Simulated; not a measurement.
# BHO (singlet): wave-function methods side by side at distance B1–H3 = 1.173 Å, 6-31G, part 2 of 2

Gaussian basis; 6-31G, core rule «outside noble gas», up to 2 orbitals frozen. Earlier steps stand in the parts before.

### 12 CASSCF and NEVPT2, 10 electrons in 9 orbitals

in.yaml reads:

```yaml
crystal:
  periodic: [false, false, false]
  atoms:
    - {symbol: B, position_ang: [0.000000, 0.000000, 0.008418]}
    - {symbol: O, position_ang: [0.000000, 0.000000, -1.189543]}
    - {symbol: H, position_ang: [0.000000, 0.000000, 1.181125]}
basis:
  gaussian: {orbitals: 6-31G}
correlation: {method: sc_nevpt2, electrons: outside_noble_gas, active_space: {window: {electrons: 10, orbitals: 9}, shells: [{species: B, l: s, shell: 2}, {species: B, l: p, shell: 2}, {species: H, l: s, shell: 1}, {species: O, l: s, shell: 2}, {species: O, l: p, shell: 2}]}}
```

On the command line:

```sh
$ dft run in.yaml --threads 1 --pin off --events-out ev --progress --plain --max-ram 2393MiB
```

The log of the run:

```text
Functional definition: HF
  name "HF"
  cite "Fock, Z. Phys. 61, 126 (1930) doi:10.1007/BF01340294"
  parent pbe
  exchange = exact_x
  correlation = 0
388 factors; integrals over basis functions are off by at most 1.2e-7 eV
mean field evaluation 1: about -2720.7081 eV, gradient 4.0e1 eV
mean field evaluation 2: about -2720.7122 eV, gradient 4.0e1 eV
mean field evaluation 4: about -2724.3392 eV, gradient 1.9e0 eV
mean field evaluation 8: about -2724.3605 eV, gradient 6.0e-5 eV
mean field -2724.36048007 eV, -100.1184010046 hartree, gradient 3.0e-6 eV, S^2 0.000000; 0 other end points of the search recorded, 0 dependent functions left out
reference -2724.36048007 eV, -100.1184010046 hartree; 7, 7 occupied and 13, 13 virtual orbitals, 388 factors
state -2728.14775722 eV, -100.2575808728 hartree
state -2728.14775722 eV, -100.2575808728 hartree; corrected -2729.42836506 eV, -100.3046423431 hartree
Total energy: -2729.42836506 eV, -100.3046423431 hartree
Checks for a lower state left out: starts, orbital_swaps
```

Run time: 3.2 s. Hardware: 1 thread of Arm Neoverse V1, shared host.

From the report: 4,076 determinants; active occupations 2.00, 1.98, 1.98, 1.95, 1.95, 0.05, 0.05, 0.03, 0.01.

### 13 Full CI

in.yaml reads:

```yaml
crystal:
  periodic: [false, false, false]
  atoms:
    - {symbol: B, position_ang: [0.000000, 0.000000, 0.008418]}
    - {symbol: O, position_ang: [0.000000, 0.000000, -1.189543]}
    - {symbol: H, position_ang: [0.000000, 0.000000, 1.181125]}
basis:
  gaussian: {orbitals: 6-31G}
correlation: {method: fci, electrons: outside_noble_gas}
```

Same command.

The log of the run:

```text
Functional definition: HF
  name "HF"
  cite "Fock, Z. Phys. 61, 126 (1930) doi:10.1007/BF01340294"
  parent pbe
  exchange = exact_x
  correlation = 0
388 factors; integrals over basis functions are off by at most 1.2e-7 eV
mean field evaluation 1: about -2720.7081 eV, gradient 4.0e1 eV
mean field evaluation 2: about -2720.7122 eV, gradient 4.0e1 eV
mean field evaluation 4: about -2724.3392 eV, gradient 1.9e0 eV
mean field evaluation 8: about -2724.3605 eV, gradient 6.0e-5 eV
mean field -2724.36048007 eV, -100.1184010046 hartree, gradient 3.0e-6 eV, S^2 0.000000; 0 other end points of the search recorded, 0 dependent functions left out
2 core orbitals not correlated: weight in the atoms' cores, before any rotation towards them, 1.000 or more for the frozen orbitals, at most 0.000 for the correlated occupied ones
reference -2724.36048007 eV, -100.1184010046 hartree; 5, 5 occupied and 13, 13 virtual orbitals, 388 factors
state -2729.83640566 eV, -100.3196375585 hartree
Total energy: -2729.83640566 eV, -100.3196375585 hartree
```

It took 97 s on 1 thread of Arm Neoverse V1, shared host; peak memory 1.2 GiB.

From the report: 18,367,552 determinants, symmetry A1.

### 14 Natural occupations

Natural occupations of the FCI state about the gap (report; correlated orbitals 1 to 10): 1.987, 1.973, 1.969, 1.940, 1.940, 0.056, 0.056, 0.031, 0.014, 0.013. The count of effectively unpaired electrons, Σ n²(2 − n)², is 0.06; a single determinant of this spin has 0.

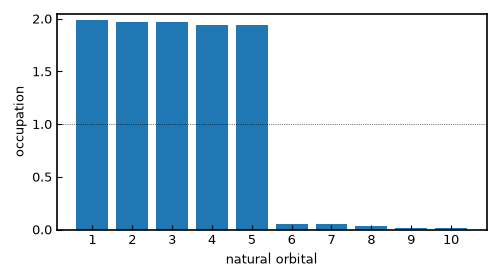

Natural occupations of the FCI state.

### 15 Misses and costs

The yardstick is full CI for this spin, exact in this basis with these frozen cores. Rows without a time come out of other runs: HF, MP2 and CCSD of CCSD(T), CCSDT of CCSDT(Q), CASSCF and MRCISD of the multireference runs. The times of RCCSD(T) include forces.

Differences are taken before rounding.

```
          method  energy from the lowest RHF (meV)  from FCI (meV)    time
             RHF                               0.0         +5476.0        
            RMP2                           -5240.4          +235.6        
            CISD                           -4948.5          +527.5  0.45 s
           RCCSD                           -5265.3          +210.7        
        RCCSD(T)                           -5445.4           +30.6  0.24 s
         BCCD(T)                           -5448.5           +27.6  0.21 s
          RCCSDT                           -5461.3           +14.8        
          CISDTQ                           -5444.7           +31.3   2.3 s
       RCCSDT(Q)                           -5479.9            -3.9  0.69 s
         RCCSDTQ                           -5475.9            +0.1     7 s
     CASSCF pair                            -632.9         +4843.1        
     NEVPT2 pair                           -5245.8          +230.2  0.15 s
     MRCISD pair                           -5050.3          +425.7        
   MRCISD+Q pair                           -5365.7          +110.3  0.27 s
  CASSCF valence                           -3787.4         +1688.6        
  NEVPT2 valence                           -5068.0          +408.0   3.2 s
  MRCISD valence                           -5414.3           +61.7        
MRCISD+Q valence                           -5451.6           +24.5   4.5 s
             FCI                           -5476.0               0    97 s
```

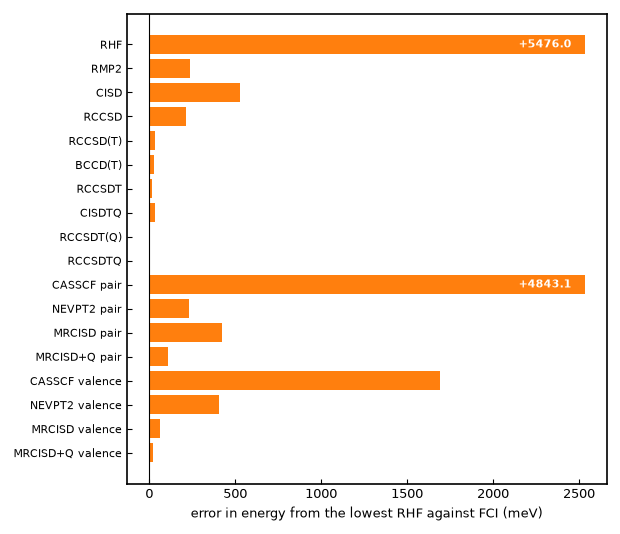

Deviations from FCI, method by method. Bars with a number in them are cut short.

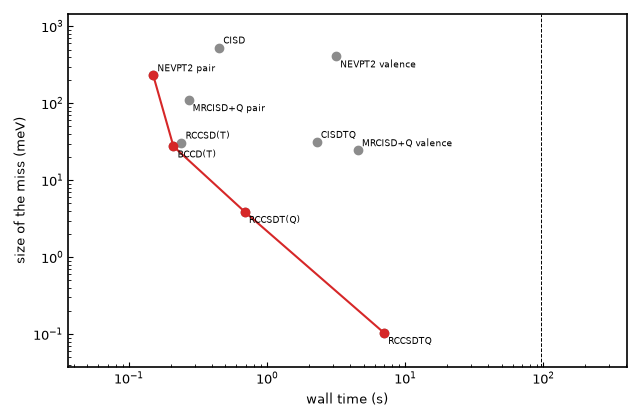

Miss against cost. Red marks the levels that no quicker level drawn beats (of those quicker than the yardstick), and the dashed line is the time of FCI. Times are from a shared host. Runs this short are mostly start-up, so their order is noise.

### 16 Results

What follows sums up all 2 parts.

| quantity | value |
| --- | --- |
| FCI below the RHF energy | -5.4760 eV |
| RMP2 from FCI | +235.6 meV |
| RCCSD from FCI | +210.7 meV |
| RCCSD(T) from FCI | +30.6 meV |
| RCCSDT(Q) from FCI | -3.9 meV |
| NEVPT2 pair from FCI | +230.2 meV |
| MRCISD+Q pair from FCI | +110.3 meV |
| NEVPT2 valence from FCI | +408.0 meV |
| levels within 1 kcal/mol (43 meV) | RCCSD(T), BCCD(T), RCCSDT, CISDTQ, RCCSDT(Q), RCCSDTQ, MRCISD+Q valence |
| T1 diagnostic | 0.024 |
| effectively unpaired electrons | 0.06 |

RCCSD(T) lands +30.6 meV from the yardstick (0.6 % of the correlation energy). RCCSDT(Q) falls below full CI, which methods that aren't variational can do. One determinant dominates. Of the multireference levels listed MRCISD+Q valence comes nearest in total energy (+24.5 meV), which doesn't show that its space is the better one. These misses are within one basis, not against nature.
